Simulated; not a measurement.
# The valence band of LaAuSb as photoemission sees it, part 3 of 3

Wanted: projected DOS of LaAuSb, weighted into photoemission and X-ray emission spectra, at several levels of theory.

DFT, PBE, plane-wave PAW, default files, scalar-relativistic (the session's first sound run).

So far. Step 2 (The base run): At this lattice the functional leaves a pressure of 3.2 GPa, which widens the bands against the functional's own equilibrium. At the Fermi level the DOS is 0.18 states/eV a cell, a small value. Step 5 (With LDA): Of the bands kept, 2 cross the Fermi level on this path.

## (6) Other settings

This step: DFT, PBE, plane-wave PAW, default files, scalar-relativistic; changed: hamiltonian.dispersion = "d3bjatm", basis.ecutwfc = "300 eV".

Other settings are tried.

input.yaml reads:

```yaml
crystal:
  lattice:
    - [4.63839, 0.0, 0.0]
    - [-2.319195, 4.0169635727, 0.0]
    - [0.0, 0.0, 16.83143]
  atoms:
    - { symbol: Au, position: [0.6666666667, 0.3333333333, 0.34258] }
    - { symbol: Au, position: [0.3333333333, 0.6666666667, 0.84258] }
    - { symbol: Au, position: [0.6666666667, 0.3333333333, 0.15742] }
    - { symbol: Au, position: [0.3333333333, 0.6666666667, 0.65742] }
    - { symbol: La, position: [0.0, 0.0, 0.75] }
    - { symbol: La, position: [0.0, 0.0, 0.25] }
    - { symbol: La, position: [0.0, 0.0, 0.5] }
    - { symbol: La, position: [0.0, 0.0, 0.0] }
    - { symbol: Sb, position: [0.6666666667, 0.3333333333, 0.8872] }
    - { symbol: Sb, position: [0.3333333333, 0.6666666667, 0.3872] }
    - { symbol: Sb, position: [0.6666666667, 0.3333333333, 0.6128] }
    - { symbol: Sb, position: [0.3333333333, 0.6666666667, 0.1128] }
kpoints:
  mp_grid: { grid: [12, 12, 2] }
scf:
  occupations: { method: fermi_dirac, width: 0.05 }
  n_extra_bands: 28
hamiltonian:
  xc: pbe
  pseudopotentials: { kind: paw }
  dispersion: d3bjatm
output:
  forces: true
  stress: true
  dos:
    projected: true
    de: 0.05
    e_range: [-30, 12]
    nscf_kmesh: { grid: [12, 12, 4] }
basis:
  ecutwfc: "300 eV"
```

Started as:

```
$ dft run input.yaml --threads 4 --pin off --max-ram 8192MiB --backend cpu --events-out ev --progress --plain --runs-dir out
```

Numbers of over 12 decimals in the logs are rounded to 6 here.

What it wrote:

```text
Warning: basis.ecutwfc = 300 eV is below the records' recommended 420 eV, and the density's cutoff is lower with it unless basis.ecutrho_ratio is high enough to keep the records' density cutoff: compare with a run at a higher cutoff
[...]
Crystal: 12 atoms, lattice volume = 313.607 Å³
Basis set: ecut = 300 eV, 3779 PW (Γ), exchange–correlation on 54×54×192 points (8 copies of the dense FFT grid, shifted against one another)
Bands: 118, of which v1, the nominal top of the filled ones, is band 90 counted from 1 (89 counted from 0)
Symmetry: 24 space group operations
[...]
k-points: 38 of 288
[...]
SCF iter   1: F=—  HF=-103552.020806 eV  |F-HF|=—  |Δ(HF+E_count)|=         —  Δρ=4.08e-3  dr2=2.11e-2  ethr=1.77e-3  ⟨swp⟩=6.6  Hψ=16139  notcnv=0
[...]
SCF iter   7: F=-103552.026264 eV  HF=-103552.026264 eV  |F-HF|=3.07e-8  |Δ(HF+E_count)|=   1.89e-7  Δρ=3.77e-6  dr2=6.28e-8  ethr=5.56e-11  ⟨swp⟩=9.4  Hψ=21216  notcnv=0
SCF 1 converged in 7 iterations: F = -103552.026264 eV  dr2 = 6.28e-8
[...]
SCF converged after 7 iterations
Free energy (F): -103552.026264 eV
[...]
Internal energy: -103552.021066 eV  (E = F + TS)
E sigma→0 (E₀):  -103552.023665 eV
Entropy (-TS):   -0.005199 eV (-0.433 meV/atom)
Fermi energy:    13.945758 eV
[...]
--- Forces (eV/Å), atoms counted from 1 ---
  atom   1  Au    -0.00000000     0.00000000    -0.13627175
  atom   2  Au     0.00000000    -0.00000000    -0.13627175
  atom   3  Au    -0.00000000     0.00000000     0.13627175
  atom   4  Au     0.00000000    -0.00000000     0.13627175
  atom   5  La     0.00000000     0.00000000     0.00000000
  atom   6  La     0.00000000    -0.00000000     0.00000000
  atom   7  La     0.00000000     0.00000000     0.00000000
  atom   8  La    -0.00000000     0.00000000     0.00000000
  atom   9  Sb     0.00000000     0.00000000     0.20974459
  atom  10  Sb     0.00000000    -0.00000000     0.20974459
  atom  11  Sb     0.00000000     0.00000000    -0.20974459
  atom  12  Sb     0.00000000    -0.00000000    -0.20974459
  max |Σ_I F_I| component: 1.09e-16 eV/Å
--- Stress (GPa, compression-positive) ---
        0.959342       0.000000       0.000000
        0.000000       0.959342       0.000000
        0.000000       0.000000      -0.378200
  P = ⅓ Tr σ = 0.5135 GPa (5.135 kbar)
--- Band table (eV; the first three rows and the last of 38) ---
  k-point 0: bands = [... 86 lower, 13.3811, 13.7177, 13.7384, 13.7625, 13.7625, 14.4782, 14.4782, 14.5348, ... 24 higher]
  k-point 1: bands = [... 86 lower, 13.4483, 13.4483, 13.5262, 13.5262, 14.0815, 14.0815, 14.6756, 14.6756, ... 24 higher]
  k-point 2: bands = [... 86 lower, 13.2119, 13.4628, 13.4951, 13.8517, 14.1149, 14.3299, 14.4778, 14.6368, ... 24 higher]
  k-point 37: bands = [... 86 lower, 12.0159, 12.0159, 13.0606, 13.0606, 14.9665, 14.9665, 14.9980, 14.9980, ... 24 higher]
```

It took 85 s on 4 threads of Arm Neoverse N1, shared host; peak memory 1.2 GiB; 4.8 min of CPU time.

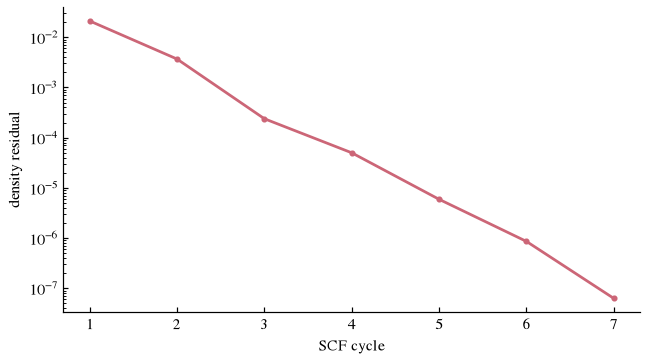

Residual by cycle in this run.

The run finished with changed settings (hamiltonian.dispersion = "d3bjatm" and basis.ecutwfc = "300 eV"); it serves as a test.

The two runs compared:

| quantity | this run | sound run | difference |
| --- | --- | --- | --- |
| smearing term TS (eV) | 0.0051989 | 0.0051903 | 8.6e-6 |
| Fermi energy (eV) | 13.946 | 13.943 | 0.00323 |
| gap by band count (eV) | -0.089235 | -0.093412 | 0.00418 |
| pressure (GPa) | 0.51349 | 3.2480 | -2.73 |
| share of occupied states in no projected shell (of the occupied states in the window) | 0.0057 | 0.0058 | -1.0e-4 |

One result that differs is the pressure, 0.513 GPa against 3.25 GPa.

## (7) Summary of results

```yaml
least_gap_on_the_mesh_and_the_path: under 0.05 eV or none
strongest_listed_peak_within_13_ev_of_the_zero_at_1486p7_ev: 5.1 eV binding, mostly Au 5d
strongest_listed_peak_within_13_ev_of_the_zero_at_21p2_ev: 5.1 eV binding, mostly Au 5d
au_5d_centre_of_the_filled_part: -4.90 eV (9.6 states an atom)
pbe_4p4_min_on_4_threads: no clear gap, highest Al Kα peak within 13 eV at 5.1 eV (Au 5d)
u_5p4_min_on_4_threads: no clear gap, highest Al Kα peak within 13 eV at 5.2 eV (Au 5d)
lda_4p4_min_on_4_threads: no clear gap, highest Al Kα peak within 13 eV at 5.1 eV (Au 5d)
```

What this shows: LaAuSb is without a gap at the base level, and its valence spectrum changes with photon energy as the shells' cross sections do. At 21.2 eV the valence spectrum has its highest listed peaks within 10.8 eV at 1.9 eV (mixed, La 5d leading) and 5.1 eV (Au 5d). At 1486.7 eV the valence spectrum has its highest listed peak within 13 eV at 5.1 eV (Au 5d), and the deeper Sb 4d line at 28.9 eV is higher still (without the spin–orbit splitting that a measurement shows). The shell named is the one with most of the intensity, cross sections included, not always the one with most states there. At 21.2 eV the area is led by Au 5d (74 %), at 8047.8 eV by Au 5d (42 %). Kohn–Sham levels aren't quasiparticle energies, so peak positions are approximate. Semilocal functionals underbind filled localised shells, so the Au 5d and Sb 4d peak should lie deeper in a measurement, and spin–orbit coupling splits d and f lines of heavy atoms. Each run has its own recipe for the spectra (widths, photon energies, in some runs the light), so peak heights and places can differ between runs for that reason too. Spin–orbit coupling is left out, which matters for the heavy atoms here.

[Logs are printed without paths, hosts, clocks, repeated set-up lines and the standing remarks that a program may print on its own settings, such as how far it seeks lower states.]

[Hosts, paths, dates, database ids (printed as entryN), source tags and the programs' standing remarks are cut or masked in the printed files.]

[Maps of the electrostatic potential energy from the program leave out the sawtooth potential of an applied field or a dipole correction, so their vacuum need not be flat; work functions include it.]

[Peak lists hold at most the 14 tallest peaks of each spectrum; further lines can be left out.]
